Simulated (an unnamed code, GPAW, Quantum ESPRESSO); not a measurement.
# Bands by layer and vacuum level of monolayer GaS, part 3 of 8

Aim: the bands that angle-resolved photoemission would see on monolayer GaS, and the vacuum level.

unnamed code, Quantum ESPRESSO 7.5 and GPAW 26.7.0; DFT, LDA, plane-wave PAW, default files, scalar-relativistic (the session's first sound run).

So far, gap on the k-mesh (eV): step 2 (the crystal that the slab is cut from) 1.44.

## 4. Bands by layer (continued)

Simulated valence spectra by photon energy, shown to 13 eV, since a deeper line would dwarf them at some energies; the 100 % can be that line's tail at the edge; this run's widths, added to any smearing of the DOS itself: Gaussian 0.35 eV, Lorentzian 0.05 eV plus 0.03 an eV of depth. Intensity against binding energy, zero at the valence-band maximum; values in % of the maximum within 13 eV:

| binding energy (eV) | 21.2 eV | 40.8 eV | 1486.7 eV | 2984.3 eV | 8047.8 eV |
| --- | --- | --- | --- | --- | --- |
| 0 | 23.3 | 23.2 | 15.9 | 14.1 | 12.4 |
| 2 | 71.4 | 71.6 | 43.8 | 35.0 | 23.2 |
| 4 | 21.2 | 22.6 | 18.7 | 17.9 | 17.0 |
| 6 | 22.3 | 29.9 | 39.4 | 48.5 | 64.5 |
| 8 | 0.780 | 2.55 | 4.32 | 3.64 | 3.51 |
| 10 | 0.170 | 4.15 | 7.63 | 5.49 | 3.84 |
| 12 | - | 59.3 | 98.6 | 97.8 | 97.4 |

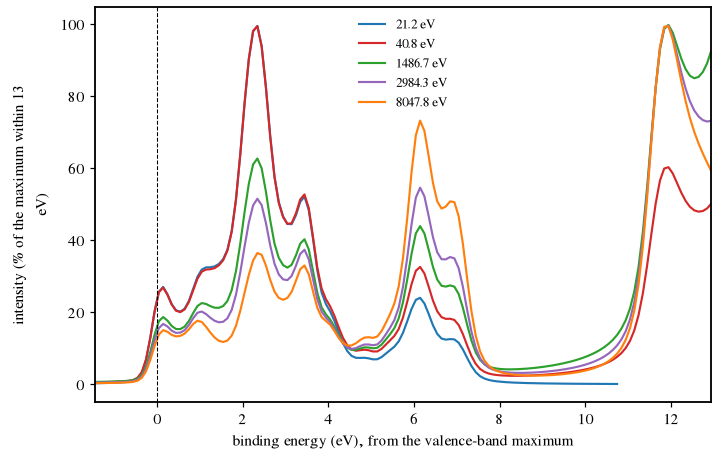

Intensity, plotted against binding energy.

Maxima picked by a test of local sharpness, so broad peaks and shoulders can be missing; peaks within 0.45 eV of a curve's cut are left out. Valence peaks, by row:

| photon energy (eV) | binding energy (eV) | height (% of the maximum within 13 eV) | main shell | its share (%) |
| --- | --- | --- | --- | --- |
| 21.2 | 6.12 | 24.18 | S 3p | 87.76 |
| 21.2 | 3.42 | 52.36 | S 3p | 89.73 |
| 21.2 | 2.32 | 100 | S 3p | 94.49 |
| 21.2 | 0.1204 | 27.25 | S 3p | 94.13 |
| 40.8 | 14.37 | 548.4 | Ga 3d | 98.05 |
| 40.8 | 11.92 | 60.52 | S 3s | 67.51 |
| 40.8 | 6.12 | 32.74 | S 3p | 63.87 |
| 40.8 | 3.42 | 52.99 | S 3p | 87.35 |
| 40.8 | 2.32 | 100 | S 3p | 93.09 |
| 40.8 | 0.1204 | 27.08 | S 3p | 93.32 |
| 1487 | 14.37 | 1106 | Ga 3d | 98.66 |
| 1487 | 11.92 | 100 | S 3s | 57.85 |
| 1487 | 6.87 | 27.55 | Ga 4s | 56.01 |
| 1487 | 6.12 | 43.98 | Ga 4s | 42.54 |
| 1487 | 3.42 | 40.47 | S 3p | 56.31 |
| 1487 | 2.32 | 62.84 | S 3p | 72.94 |
| 1487 | 1.07 | 22.63 | S 3p | 62.95 |
| 1487 | 0.1204 | 18.75 | S 3p | 66.36 |
| 2984 | 14.37 | 598.6 | Ga 3d | 96.92 |
| 2984 | 11.92 | 100 | S 3s | 72.35 |
| 2984 | 6.87 | 35.48 | Ga 4s | 71.27 |
| 2984 | 6.17 | 54.63 | Ga 4s | 56.49 |
| 2984 | 3.42 | 37.55 | S 3p | 42.82 |
| 2984 | 2.37 | 51.57 | S 3p | 61.95 |
| 2984 | 1.02 | 20.31 | S 3p | 48.4 |
| 2984 | 0.1704 | 16.8 | S 3p | 51.36 |
| 8048 | 14.37 | 193.8 | Ga 3d | 88.91 |
| 8048 | 11.92 | 100 | S 3s | 83.09 |
| 8048 | 6.87 | 51.09 | Ga 4s | 84.96 |
| 8048 | 6.17 | 73.32 | Ga 4s | 72.25 |
| 8048 | 3.42 | 33.2 | Ga 4s | 35.31 |
| 8048 | 2.37 | 36.71 | S 3p | 42.42 |
| 8048 | 0.9704 | 17.77 | Ga 4s | 45.21 |
| 8048 | 0.1704 | 15.11 | Ga 4s | 53.34 |

From the valence-band maximum. Table of planar mean, electrostatic potential by z:

| z (Å) | planar mean, electrostatic potential (eV) |
| --- | --- |
| 0 | 6.26 |
| 1 | 6.26 |
| 2 | 6.26 |
| 3 | 6.26 |
| 4 | 6.26 |
| 5 | 6.25 |
| 6 | 5.91 |
| 7 | -0.880 |
| 8 | -8.11 |
| 9 | -2.80 |
| 10 | 2.24 |
| 11 | -4.95 |
| 12 | -6.36 |
| 13 | 4.22 |
| 14 | 6.17 |
| 15 | 6.26 |
| 16 | 6.26 |
| 17 | 6.26 |
| 18 | 6.26 |
| 19 | 6.26 |

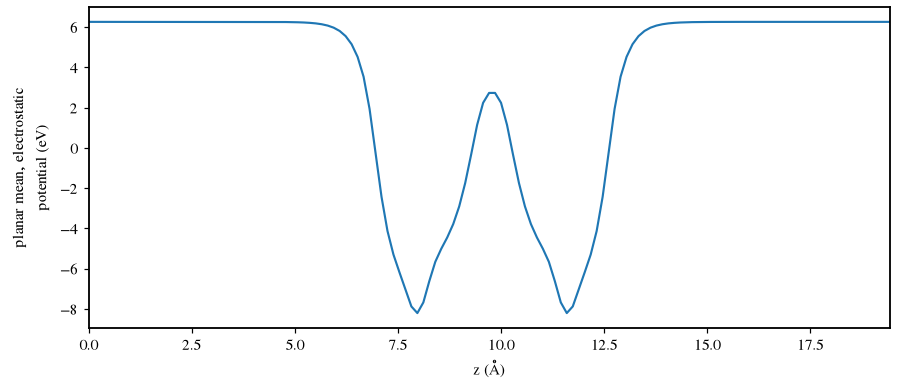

Planar mean, electrostatic potential against z.

Shapes are the site's partial DOS without matrix elements, which overweights lines from ligand s bands. The intensity by emission energy less the core level's binding energy, zero at the valence-band maximum; read off at these points; 7 of 10 lines; values in % of the unpolarised maximum:

| emission energy less the core level's binding energy (eV) | S K-beta | S K-beta, E along x | S K-beta, E along y | S K-beta, E along z | S L2,3 | Ga K-beta valence | Ga K-beta valence, E along x |
| --- | --- | --- | --- | --- | --- | --- | --- |
| -16.0 | 0.514 | 0.503 | 0.503 | 0.536 | 2.70 | 7.28 | 7.93 |
| -15.0 | 1.38 | 1.31 | 1.31 | 1.52 | 18.1 | 13.1 | 14.4 |
| -14.0 | 1.80 | 1.88 | 1.88 | 1.63 | 20.1 | 20.7 | 22.4 |
| -13.0 | 1.45 | 1.55 | 1.55 | 1.24 | 50.8 | 33.0 | 36.6 |
| -12.0 | 1.47 | 1.61 | 1.61 | 1.17 | 99.5 | 39.4 | 46.8 |
| -11.0 | 1.07 | 1.17 | 1.17 | 0.862 | 23.8 | 25.9 | 30.9 |
| -10.0 | 1.21 | 1.37 | 1.37 | 0.893 | 3.57 | 14.8 | 16.1 |
| -9.0 | 1.90 | 2.26 | 2.26 | 1.19 | 1.61 | 12.3 | 11.6 |
| -8.0 | 4.61 | 5.95 | 5.95 | 1.93 | 1.27 | 15.8 | 12.5 |
| -7.0 | 16.3 | 21.9 | 21.9 | 5.05 | 5.63 | 27.6 | 18.3 |
| -6.0 | 24.3 | 31.1 | 31.1 | 10.7 | 12.7 | 40.8 | 26.1 |
| -5.0 | 18.8 | 23.4 | 23.4 | 9.44 | 4.18 | 46.1 | 38.8 |
| -4.0 | 39.5 | 43.4 | 43.4 | 31.6 | 5.05 | 72.3 | 69.7 |
| -3.0 | 78.6 | 72.7 | 72.7 | 90.4 | 6.30 | 98.6 | 95.8 |
| -2.3 | 99.7 | 84.5 | 84.5 | 130 | 6.78 | 96.3 | 93.2 |
| -2.0 | 91.2 | 79.7 | 79.7 | 114 | 5.25 | 90.2 | 85.0 |
| -1.0 | 47.4 | 38.2 | 38.2 | 65.7 | 1.34 | 65.7 | 45.5 |
| 0.0 | 26.4 | 10.9 | 10.9 | 57.5 | 0.502 | 39.7 | 20.8 |
| 1.0 | 6.02 | 3.44 | 3.44 | 11.2 | 0.136 | 18.9 | 10.8 |

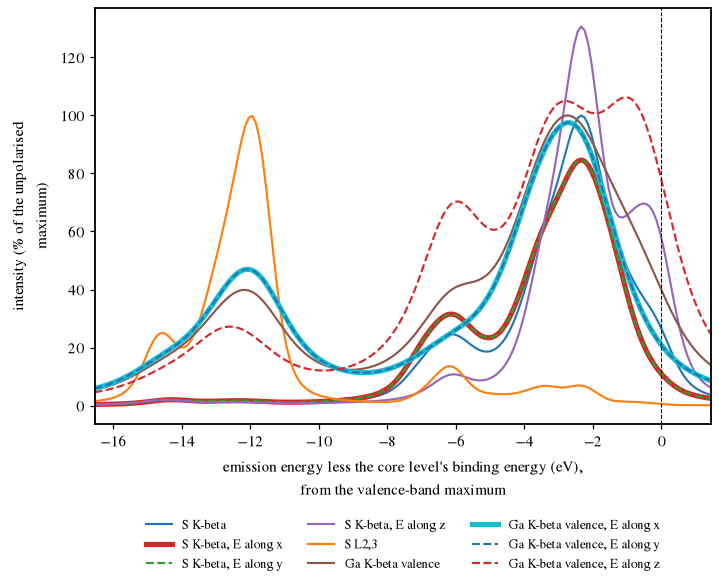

Intensity, plotted against emission energy less the core level's binding energy.

Table of broadened DOS, unweighted empty DOS by E, zero at the valence-band maximum; read off at these points:

| E (eV) | broadened DOS, unweighted empty DOS (states/eV/cell) |
| --- | --- |
| 1.0 | 0 |
| 1.5 | 9.5e-4 |
| 2.0 | 0.0876 |
| 2.5 | 1.03 |
| 3.0 | 2.77 |
| 3.5 | 3.67 |
| 4.0 | 2.65 |
| 4.5 | 1.65 |
| 5.0 | 1.71 |

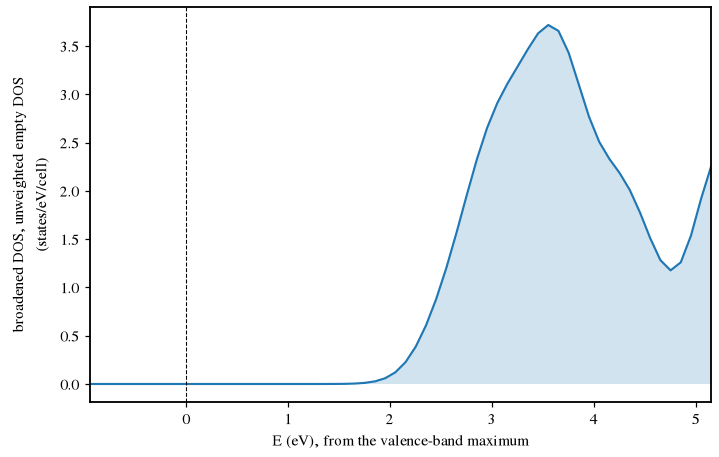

Broadened DOS, unweighted empty DOS against E.

The spectra weight each projected shell by its atomic cross section (Dirac–Hartree–Slater) and angular factor, for unpolarised light with the analyser at 45° from the beam. Broadening, on top of any smearing of the DOS itself: a Gaussian of 0.35 eV and a Lorentzian of 0.05 eV plus 0.03 times the binding energy (full widths), Fermi edge at 300 K. Each atom is damped by exp[−depth/(λ cos θ)], θ = 75° from the normal, λ from the universal curve. Curves are cut 10 eV under the photon energy, above any shell that the free atom's threshold puts out of reach, or at the lower edge of the window: 10.8 eV at 21.2 eV, 16.6 eV at 40.8 eV, 16.6 eV at 1486.7 eV, 16.6 eV at 2984.3 eV and 16.6 eV at 8047.8 eV. Dipole terms alone, which is rough above 3 keV; no background, satellites or final-state effects.

How the area divides among the shells (%):

| shell | 21.2 eV | 40.8 eV | 1486.7 eV | 2984.3 eV | 8047.8 eV |
| --- | --- | --- | --- | --- | --- |
| S 3s | 0.0 | 9.5 | 8.0 | 15.5 | 31.1 |
| S 3p | 92.4 | 22.1 | 6.5 | 7.1 | 6.1 |
| Ga 4s | 0.1 | 0.9 | 3.1 | 7.8 | 23.4 |
| Ga 4p | 7.4 | 0.9 | 1.9 | 3.3 | 5.1 |
| Ga 3d | 0.0 | 66.6 | 80.6 | 66.3 | 34.5 |

Regions along c: top from 10.9 to 16.0 Å, middle from 8.7 to 10.9 Å. The top region's edge passes close to a layer, so the weights are only a guide.

States with weight above 0.08 nearest the zero at K of the zone, within the window kept, -6.9 to 6.3 eV (levels that the program groups as degenerate share a row):

| E (eV) | weight, total | weight, top | weight, middle |
| --- | --- | --- | --- |
| -6.06 | 1.00 | 0.45 | 0.09 |
| -4.32 | 2.00 | 0.86 | 0.27 |
| -2.04 | 2.00 | 0.82 | 0.35 |
| -1.57 | 1.00 | 0.22 | 0.55 |
| 3.42 | 2.00 | 0.48 | 1.02 |
| 3.92 | 1.00 | 0.35 | 0.28 |

States with weight above 0.08 nearest the zero at Γ of the zone, within the window kept, -6.9 to 6.3 eV (levels that the program groups as degenerate share a row):

| E (eV) | weight, total | weight, top | weight, middle |
| --- | --- | --- | --- |
| -3.33 | 1.00 | 0.41 | 0.17 |
| -1.15 | 2.00 | 0.94 | 0.11 |
| -1.06 | 2.00 | 0.95 | 0.08 |
| -0.12 | 1.00 | 0.37 | 0.25 |
| 2.11 | 1.00 | 0.43 | 0.13 |
| 3.24 | 1.00 | 0.44 | 0.11 |
| 4.94 | 2.00 | 0.64 | 0.70 |
| 5.78 | 1.00 | 0.40 | 0.04 |
| 5.79 | 1.00 | 0.31 | 0.02 |
| 6.15 | 2.00 | 0.82 | 0.34 |

States with weight above 0.08 nearest the zero at M of the zone, within the window kept, -6.9 to 6.3 eV (levels that the program groups as degenerate share a row):

| E (eV) | weight, total | weight, top | weight, middle |
| --- | --- | --- | --- |
| -6.39 | 1.00 | 0.44 | 0.10 |
| -2.84 | 1.00 | 0.32 | 0.36 |
| -2.67 | 1.00 | 0.36 | 0.26 |
| -2.50 | 1.00 | 0.45 | 0.10 |
| -2.24 | 1.00 | 0.47 | 0.06 |
| -1.03 | 1.00 | 0.34 | 0.31 |
| 2.40 | 1.00 | 0.39 | 0.21 |
| 2.83 | 1.00 | 0.30 | 0.40 |
| 3.10 | 1.00 | 0.40 | 0.18 |
| 5.73 | 1.00 | 0.23 | 0.54 |

The largest force component on a free atom is 0.084 eV/Å. The relaxation held a dispersion term that this run leaves out, so the two needn't agree; the term doesn't enter the levels.

The run (unnamed code, SCF, states at listed k-points, fields at the nuclei and DOS, LDA, GaS, 4 atoms, k-mesh 12×12×1, cutoff 420 eV) took 5.8 s on 4 threads of Arm Neoverse V1, shared host.

(Continued in part 4 of 8.)

[Hosts, paths, dates, database ids (printed as entryN), source tags and the programs' standing remarks are cut or masked in the printed files.]

[Maps of the electrostatic potential energy from the unnamed code leave out the sawtooth potential of an applied field or a dipole correction, so their vacuum need not be flat; work functions include it.]
